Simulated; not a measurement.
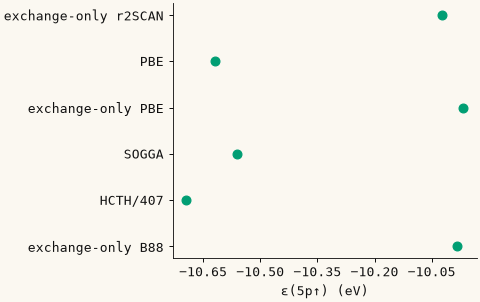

Sn⁺ (Z = 50, 49 electrons); electrons: [Kr] 4d10 5s2 5p1 (high spin). All runs are scalar-relativistic, spin-polarised and spherical, computed with the in-house radial solver. The plot shows the eigenvalue (eV) of the 5p up orbital by 6 methods.

**Rank the methods.**

The deepest is HCTH/407 (−10.69) and the shallowest exchange-only PBE (−9.967), a spread of 0.727 eV. In order (eV): HCTH/407 (−10.69), PBE (−10.62), SOGGA (−10.56), exchange-only r2SCAN (−10.02), exchange-only B88 (−9.984), exchange-only PBE (−9.967). The measured ionisation energy (NIST) is 14.6 eV, and minus the eigenvalue comes closest to it for HCTH/407.

Cost: 6 timed runs behind this took 0.19 to 0.25 s of wall time each (median 0.23 s), on one thread (processor not recorded).
